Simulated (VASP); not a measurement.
# LaCrGe3: magnetic orders, part 2 of 3

Is LaCrGe3 a ferromagnet or an antiferromagnet at this level? The start is a cell from a database of measured crystal structures.

VASP 6.6.1, plane waves and PAW; the level of theory is named at each step.

Still holding for the runs below: The magnetic state follows from one typed start and may not be the lowest. The k-mesh is coarse for a metal. A U on the itinerant d states of such a compound is hard to justify; it moves the bands at the Fermi level and favours large moments.

So far. Step 2 (Magnetic order, start order fm, signs ++): The largest moment at the end is 3.69 μB, and the moments of the cell sum to 6.11 μB.

## (3) Magnetic order, start order AFM 1, signs +-

This step: PBEsol, DFT+U (Cr d 5 eV), spin-polarised, from moments of both signs; plane waves and PAW (La, Ge_d, Cr_pv) (VASP 6.6.1).

The input, INCAR:

```
SYSTEM = LaCrGe3
PREC = Normal
ENCUT = 380
EDIFF = 1E-06
NELM = 150
ISMEAR = 0
SIGMA = 0.05
LREAL = .FALSE.
ALGO = Normal
GGA = PS
NBANDS = 75
ISPIN = 2
MAGMOM = 0 0 0 0 0 0 0 0 3 -3
LDAU = .TRUE.
LDAUTYPE = 2
LDAUL = -1 -1 2
LDAUU = 0 0 5
LDAUJ = 0 0 0
LDAUPRINT = 1
LASPH = .TRUE.
LMAXMIX = 6
AMIX = 0.2
BMIX = 1E-04
AMIX_MAG = 0.8
BMIX_MAG = 1E-04
LORBIT = 11
LWAVE = .FALSE.
LCHARG = .TRUE.
KPAR = 2
```

The input, POSCAR:

```
LaCrGe3
1.0
    6.2004000000      0.0000000000      0.0000000000
   -3.1002000000      5.3697039136      0.0000000000
    0.0000000000      0.0000000000      5.7660000000
La Ge Cr
2 6 2
Direct
    0.6666666667      0.3333333333      0.2500000000
    0.3333333333      0.6666666667      0.7500000000
    0.3866999999      0.1933499999      0.7500000000
    0.1933499999      0.8066500001      0.2500000000
    0.8066500001      0.6133000001      0.7500000000
    0.6133000001      0.8066500001      0.2500000000
    0.8066500001      0.1933499999      0.7500000000
    0.1933499999      0.3866999999      0.2500000000
    0.0000000000      0.0000000000      0.5000000000
    0.0000000000      0.0000000000      0.0000000000
```

The input, KPOINTS:

```
Automatic mesh
0
Gamma
3 3 3
0 0 0
```

The projector-augmented-wave data sets are La, Ge_d and Cr_pv (PBE family, release 64).

Command:

```bash
$ mpirun -np 2 vasp_std
```

Log:

```text
[banner, memory and clock lines left out]
running    2 mpi-ranks, on    1 nodes
 distrk:  each k-point on    1 cores,    2 groups
 distr:  one band on    1 cores,    1 groups

 POSCAR found type information on POSCAR LaGeCr
 POSCAR found :  3 types and      10 ions
 [... a notice as in an earlier step ...]

 LDA part: xc-table for (Slater+PW92), standard interpolation
 POSCAR, INCAR and KPOINTS ok, starting setup
 FFT: planning ... GRIDC
 FFT: planning ... GRID_SOFT
 FFT: planning ... GRID
 WAVECAR not read
 entering main loop
       N       E                     dE             d eps       ncg     rms          rms(c)
DAV:   1     0.168007901842E+04    0.16801E+04   -0.45222E+04  2019   0.352E+03
DAV:   2     0.427390512462E+03   -0.12527E+04   -0.12027E+04  1808   0.984E+02
DAV:   3     0.203292790932E+02   -0.40706E+03   -0.39259E+03  1944   0.312E+02
DAV:   4    -0.536021260632E+02   -0.73931E+02   -0.70671E+02  2544   0.124E+02
DAV:   5    -0.606027018729E+02   -0.70006E+01   -0.68214E+01  3087   0.418E+01    0.279E+01
DAV:   6    -0.643141938094E+02   -0.37115E+01   -0.19745E+02  2776   0.406E+01    0.305E+01
DAV:   7    -0.551266016276E+02    0.91876E+01   -0.71945E+01  3056   0.375E+01    0.958E+00
DAV:   8    -0.565669612529E+02   -0.14404E+01   -0.10061E+01  3272   0.108E+01    0.883E+00
DAV:   9    -0.574766714977E+02   -0.90971E+00   -0.20686E+00  3312   0.513E+00    0.748E+00
DAV:  10    -0.580047307822E+02   -0.52806E+00   -0.30083E+00  2296   0.513E+00    0.453E+00
DAV:  11    -0.578033277585E+02    0.20140E+00   -0.16187E+00  2456   0.452E+00    0.381E+00
DAV:  12    -0.579694876183E+02   -0.16616E+00   -0.58810E-01  2912   0.316E+00    0.160E+00
DAV:  13    -0.579881718228E+02   -0.18684E-01   -0.13271E-01  2608   0.168E+00    0.853E-01
DAV:  14    -0.579853244647E+02    0.28474E-02   -0.17554E-02  2632   0.864E-01    0.479E-01
DAV:  15    -0.579856062573E+02   -0.28179E-03   -0.77772E-03  2824   0.508E-01    0.238E-01
DAV:  16    -0.579861219984E+02   -0.51574E-03   -0.52423E-03  2688   0.353E-01    0.120E-01
DAV:  17    -0.579862215281E+02   -0.99530E-04   -0.10510E-03  3080   0.192E-01    0.508E-02
DAV:  18    -0.579862545988E+02   -0.33071E-04   -0.14655E-04  3160   0.606E-02    0.393E-02
DAV:  19    -0.579862623707E+02   -0.77719E-05   -0.60497E-05  2344   0.392E-02    0.203E-02
DAV:  20    -0.579862612044E+02    0.11663E-05   -0.27748E-05  2808   0.345E-02    0.161E-02
DAV:  21    -0.579862636391E+02   -0.24347E-05   -0.81064E-06  2304   0.145E-02    0.975E-03
DAV:  22    -0.579862640138E+02   -0.37476E-06   -0.24176E-06  1792   0.108E-02
   1 F= -.57986264E+02 E0= -.57983270E+02  d E =-.598788E-02  mag=     0.0000
```

The job ended after 99 s (2 MPI ranks of Intel Xeon Platinum 8259CL at 2.50GHz (Skylake/Cascade Lake), shared host; peak memory 0.48 GiB).

OUTCAR, selected parts (step 3):

```text
 Found      6 irreducible k-points:

   NELECT =     130.0000    total number of electrons

atom =   9  type =  3  l = 2

 onsite density matrix

spin component  1

  0.7585  0.0000  0.0000 -0.0545  0.0000
  0.0000  0.8242  0.0000 -0.0000 -0.0545
  0.0000  0.0000  0.8211 -0.0000 -0.0000
 -0.0545 -0.0000 -0.0000  0.8242  0.0000
  0.0000 -0.0545 -0.0000  0.0000  0.7585

spin component  2

  0.0708  0.0000 -0.0000  0.0350 -0.0000
  0.0000  0.0730 -0.0000  0.0000  0.0350
 -0.0000 -0.0000  0.0554  0.0000 -0.0000
  0.0350  0.0000  0.0000  0.0730 -0.0000
 -0.0000  0.0350 -0.0000 -0.0000  0.0708

 occupancies and eigenvectors

  o =  0.0369  v =  0.0000  0.0000  0.0000  0.0000  0.0000  0.0000 -0.6960  0.0000  0.0000  0.7181      0.0000  0.0000  0.0000  0.0000  0.0000  0.0000  0.0000  0.0000  0.0000  0.0000
  o =  0.0369  v =  0.0000  0.0000  0.0000  0.0000  0.0000 -0.7181  0.0000 -0.0000  0.6960 -0.0000      0.0000  0.0000  0.0000  0.0000  0.0000  0.0000  0.0000  0.0000  0.0000  0.0000
  o =  0.0554  v =  0.0000  0.0000  0.0000  0.0000  0.0000  0.0000  0.0000  1.0000  0.0000 -0.0000      0.0000  0.0000  0.0000  0.0000  0.0000  0.0000  0.0000  0.0000  0.0000  0.0000
  o =  0.1068  v =  0.0000  0.0000  0.0000  0.0000  0.0000  0.0000  0.7181 -0.0000  0.0000  0.6960      0.0000  0.0000  0.0000  0.0000  0.0000  0.0000  0.0000  0.0000  0.0000  0.0000
  o =  0.1068  v =  0.0000  0.0000  0.0000  0.0000  0.0000 -0.6960  0.0000  0.0000 -0.7181  0.0000      0.0000  0.0000  0.0000  0.0000  0.0000  0.0000  0.0000  0.0000  0.0000  0.0000
  o =  0.7277  v =  0.0000  0.4920  0.0000  0.0000  0.8706  0.0000  0.0000  0.0000  0.0000  0.0000      0.0000  0.0000  0.0000  0.0000  0.0000  0.0000  0.0000  0.0000  0.0000  0.0000
  o =  0.7277  v = -0.8706  0.0000  0.0000 -0.4920  0.0000  0.0000  0.0000  0.0000  0.0000  0.0000      0.0000  0.0000  0.0000  0.0000  0.0000  0.0000  0.0000  0.0000  0.0000  0.0000
  o =  0.8211  v =  0.0000  0.0000 -1.0000  0.0000  0.0000  0.0000  0.0000  0.0000  0.0000  0.0000      0.0000  0.0000  0.0000  0.0000  0.0000  0.0000  0.0000  0.0000  0.0000  0.0000
  o =  0.8550  v =  0.0000  0.8706  0.0000 -0.0000 -0.4920  0.0000  0.0000  0.0000  0.0000  0.0000      0.0000  0.0000  0.0000  0.0000  0.0000  0.0000  0.0000  0.0000  0.0000  0.0000
  o =  0.8550  v = -0.4920  0.0000 -0.0000  0.8706 -0.0000  0.0000  0.0000  0.0000  0.0000  0.0000      0.0000  0.0000  0.0000  0.0000  0.0000  0.0000  0.0000  0.0000  0.0000  0.0000

atom =  10  type =  3  l = 2

 onsite density matrix

spin component  1

  0.0708 -0.0000  0.0000 -0.0350  0.0000
 -0.0000  0.0730  0.0000 -0.0000 -0.0350
  0.0000  0.0000  0.0554  0.0000 -0.0000
 -0.0350 -0.0000  0.0000  0.0730  0.0000
  0.0000 -0.0350 -0.0000  0.0000  0.0708

spin component  2

  0.7585  0.0000 -0.0000  0.0545 -0.0000
  0.0000  0.8242 -0.0000  0.0000  0.0545
 -0.0000 -0.0000  0.8211 -0.0000 -0.0000
  0.0545  0.0000 -0.0000  0.8242 -0.0000
 -0.0000  0.0545 -0.0000 -0.0000  0.7585

 occupancies and eigenvectors

  o =  0.0369  v =  0.0000  0.6960  0.0000 -0.0000  0.7181  0.0000  0.0000  0.0000  0.0000  0.0000      0.0000  0.0000  0.0000  0.0000  0.0000  0.0000  0.0000  0.0000  0.0000  0.0000
  o =  0.0369  v = -0.7181  0.0000  0.0000 -0.6960  0.0000  0.0000  0.0000  0.0000  0.0000  0.0000      0.0000  0.0000  0.0000  0.0000  0.0000  0.0000  0.0000  0.0000  0.0000  0.0000
  o =  0.0554  v =  0.0000 -0.0000  1.0000  0.0000 -0.0000  0.0000  0.0000  0.0000  0.0000  0.0000      0.0000  0.0000  0.0000  0.0000  0.0000  0.0000  0.0000  0.0000  0.0000  0.0000
  o =  0.1068  v =  0.0000  0.7181  0.0000 -0.0000 -0.6960  0.0000  0.0000  0.0000  0.0000  0.0000      0.0000  0.0000  0.0000  0.0000  0.0000  0.0000  0.0000  0.0000  0.0000  0.0000
  o =  0.1068  v =  0.6960  0.0000  0.0000 -0.7181  0.0000  0.0000  0.0000  0.0000  0.0000  0.0000      0.0000  0.0000  0.0000  0.0000  0.0000  0.0000  0.0000  0.0000  0.0000  0.0000
  o =  0.7277  v =  0.0000  0.0000  0.0000  0.0000  0.0000  0.0000  0.4920 -0.0000 -0.0000 -0.8706      0.0000  0.0000  0.0000  0.0000  0.0000  0.0000  0.0000  0.0000  0.0000  0.0000
  o =  0.7277  v =  0.0000  0.0000  0.0000  0.0000  0.0000 -0.8706  0.0000 -0.0000  0.4920 -0.0000      0.0000  0.0000  0.0000  0.0000  0.0000  0.0000  0.0000  0.0000  0.0000  0.0000
  o =  0.8211  v =  0.0000  0.0000  0.0000  0.0000  0.0000  0.0000  0.0000  1.0000  0.0000 -0.0000      0.0000  0.0000  0.0000  0.0000  0.0000  0.0000  0.0000  0.0000  0.0000  0.0000
  o =  0.8550  v =  0.0000  0.0000  0.0000  0.0000  0.0000  0.0000 -0.8706  0.0000 -0.0000 -0.4920      0.0000  0.0000  0.0000  0.0000  0.0000  0.0000  0.0000  0.0000  0.0000  0.0000
  o =  0.8550  v =  0.0000  0.0000  0.0000  0.0000  0.0000 -0.4920  0.0000  0.0000 -0.8706  0.0000      0.0000  0.0000  0.0000  0.0000  0.0000  0.0000  0.0000  0.0000  0.0000  0.0000

 E-fermi :   8.6127

 spin component 1
 k-point     1 :       0.0000    0.0000    0.0000
  band No.  band energies     occupation
    ...
     62       6.7480      1.00000
     63       7.4581      1.00000
     64       7.4581      1.00000
     65       8.0613      1.00000
     66       8.0613      1.00000
     67       8.7968      0.00000
     68       9.6306      0.00000
     69      10.4223      0.00000
     70      10.4844      0.00000
     71      10.5526      0.00000
    ...

 k-point     2 :       0.3333    0.0000    0.0000
  band No.  band energies     occupation
    ...
     62       6.4536      1.00000
     63       7.5989      1.00000
     64       7.7974      1.00000
     65       8.4010      1.00000
     66       8.5836      0.79406
     67       9.2552      0.00000
     68       9.5182      0.00000
     69       9.8673      0.00000
     70       9.9251      0.00000
     71      10.5850      0.00000
    ...

 k-point     3 :       0.3333    0.3333    0.0000
  band No.  band energies     occupation
    ...
     60       6.3963      1.00000
     61       6.7622      1.00000
     62       6.7622      1.00000
     63       7.2030      1.00000
     64       7.2030      1.00000
     65       8.8169      0.00000
     66       8.8169      0.00000
     67       9.3401      0.00000
     68       9.3473      0.00000
     69       9.3473      0.00000
    ...

 k-point     4 :       0.0000    0.0000    0.3333
  band No.  band energies     occupation
    ...
     61       7.0226      1.00000
     62       7.0226      1.00000
     63       7.0432      1.00000
     64       8.3605      1.00000
     65       8.3605      1.00000
     66       9.2635      0.00000
     67       9.2635      0.00000
     68       9.8444      0.00000
     69      10.2460      0.00000
     70      10.4223      0.00000
    ...

  Total        4.1086709      4.1086709      9.4640519      0.0000000      0.0000000     -0.0000000
  in kB       34.2899818     34.2899818     78.9847070      0.0000000      0.0000000     -0.0000000
  external PRESSURE =      49.1882235 kB  Pullay stress =       0.0000000 kB

 POSITION                                       TOTAL-FORCE (eV/Angst)
 -----------------------------------------------------------------------------------
      3.10020      1.78990      1.44150         0.000000      0.000000      0.000000
     -0.00000      3.57980      4.32450         0.000000      0.000000     -0.000000
      1.79827      1.03823      4.32450         0.867230      0.500696     -0.000000
     -1.30193      4.33147      1.44150         0.867230     -0.500696      0.000000
      3.10020      3.29324      4.32450         0.000000     -1.001391     -0.000000
      1.30193      4.33147      1.44150        -0.867230     -0.500696      0.000000
      4.40213      1.03823      4.32450        -0.867230      0.500696     -0.000000
     -0.00000      2.07646      1.44150        -0.000000      1.001391      0.000000
      0.00000      0.00000      2.88300         0.000000      0.000000      0.000000
      0.00000      0.00000      0.00000         0.000000      0.000000      0.000000
 -----------------------------------------------------------------------------------
    total drift:                               -0.000000      0.000000      0.000000

  FREE ENERGIE OF THE ION-ELECTRON SYSTEM (eV)
  ---------------------------------------------------
  free  energy   TOTEN  =       -57.9862640138 eV

  energy  without entropy=      -57.9802761325  energy(sigma->0) =      -57.98327007

 total charge
# of ion       s       p       d       f       tot
--------------------------------------------------
    1        2.028   5.615   0.798   0.178   8.618
    2        2.028   5.615   0.798   0.178   8.618
    3        1.172   1.219  10.022   0.000  12.413
    4        1.172   1.219  10.022   0.000  12.413
    5        1.172   1.219  10.022   0.000  12.413
    6        1.172   1.219  10.022   0.000  12.413
    7        1.172   1.219  10.022   0.000  12.413
    8        1.172   1.219  10.022   0.000  12.413
    9        0.269   6.266   4.300   0.000  10.835
   10        0.269   6.266   4.300   0.000  10.835
--------------------------------------------------
tot         11.626  31.078  70.327   0.356 113.388

 magnetization (x)
# of ion       s       p       d       f       tot
--------------------------------------------------
    1        0.000   0.000   0.000   0.000   0.000
    2        0.000   0.000   0.000   0.000   0.000
    3        0.000   0.000   0.000   0.000   0.000
    4        0.000   0.000   0.000   0.000   0.000
    5        0.000   0.000   0.000   0.000   0.000
    6        0.000   0.000   0.000   0.000   0.000
    7        0.000   0.000   0.000   0.000   0.000
    8        0.000   0.000   0.000   0.000   0.000
    9        0.035   0.051   3.628   0.000   3.714
   10       -0.035  -0.051  -3.628   0.000  -3.714
--------------------------------------------------
tot          0.000   0.000   0.000   0.000   0.000

[... 9 parts as in an earlier step ...]

[... 7 further parts left out ...]
```

This step gave:

| Property | Result |
| --- | --- |
| electronic cycles | 22 |
| free energy (TOTEN) | -57.9863 eV |
| energy at zero smearing | -57.9833 eV |
| Fermi energy | 8.613 eV |

Spin moment in the PAW sphere by atom:

| atom | spin moment in the PAW sphere (μB) |
| --- | --- |
| La1 | 0.00 |
| La2 | 0.00 |
| Ge3 | 0.00 |
| Ge4 | 0.00 |
| Ge5 | 0.00 |
| Ge6 | 0.00 |
| Ge7 | 0.00 |
| Ge8 | 0.00 |
| Cr9 | 3.71 |
| Cr10 | -3.71 |

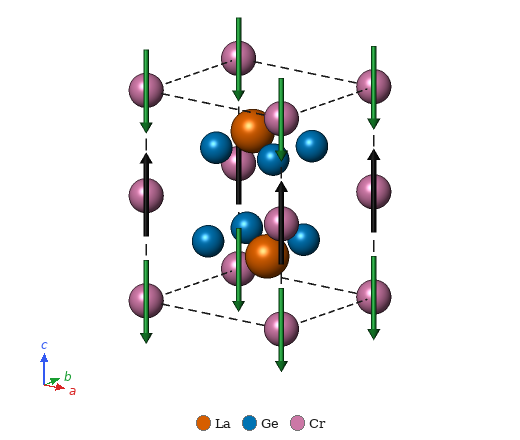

Spin moment in the PAW sphere as arrows, the longest 3.71 μB. Up and down stand for the sign. Arrows give size and sign along the axis of quantisation, drawn up and down the page. The two directions have two colours. Some periodic images of atoms are drawn too.

Force by atom:

| atom | x (eV/Å) | y (eV/Å) | z (eV/Å) | size |
| --- | --- | --- | --- | --- |
| La1 | 0.00 | 0.00 | 0.00 | 0.00 |
| La2 | 0.00 | 0.00 | 0.00 | 0.00 |
| Ge3 | 0.87 | 0.50 | 0.00 | 1.00 |
| Ge4 | 0.87 | -0.50 | 0.00 | 1.00 |
| Ge5 | 0.00 | -1.00 | 0.00 | 1.00 |
| Ge6 | -0.87 | -0.50 | 0.00 | 1.00 |
| Ge7 | -0.87 | 0.50 | 0.00 | 1.00 |
| Ge8 | 0.00 | 1.00 | 0.00 | 1.00 |
| Cr9 | 0.00 | 0.00 | 0.00 | 0.00 |
| Cr10 | 0.00 | 0.00 | 0.00 | 0.00 |

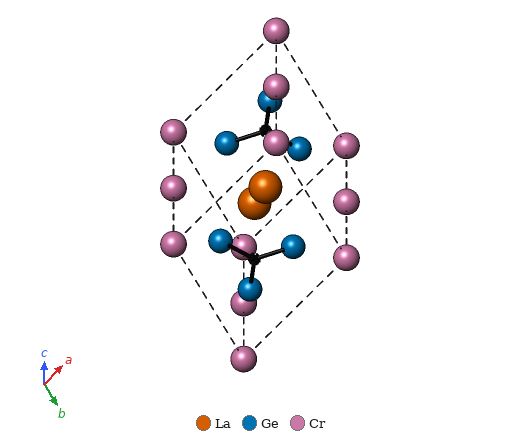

Force as arrows, the longest 1.00 eV/Å. Some periodic images of atoms are drawn too.

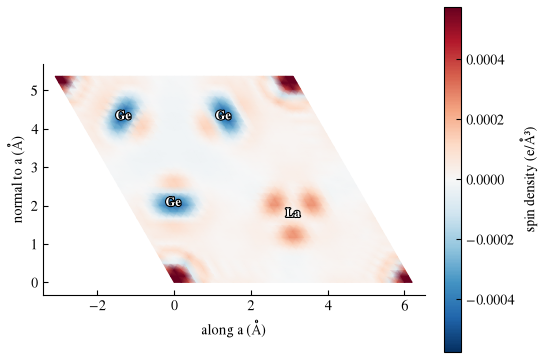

Spin density in the ab plane at fractional z = 0.250, with atoms of La and Ge within 0.2 Å of it.

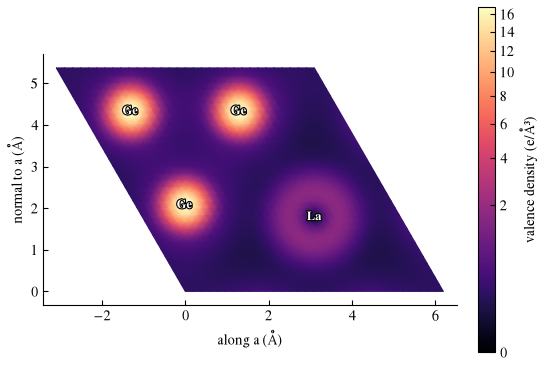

Valence density in the ab plane at fractional z = 0.250, with atoms of La and Ge within 0.2 Å of it. It is the smooth field of the valence electrons, not physical close to the nuclei. The colour scale is stretched toward low values.

The largest moment at the end is 3.71 μB, and the moments of the cell sum to 0.00 μB.

(Part 2 of 3 ends here.)

[Lines on the potential files, build, host, timing and source positions are cut from VASP's logs without a mark.]

[Logs are printed without paths, hosts, clocks, repeated set-up lines and the standing remarks that a program may print on its own settings, such as how far it seeks lower states.]

[Hosts, paths, dates, database ids (printed as entryN), source tags and the programs' standing remarks are cut or masked in the printed files.]

[Runs that stopped without an error message from VASP are left out.]

[In band tables of VASP the shares of atoms and orbitals are scaled to a sum of 1 inside the atoms' spheres.]
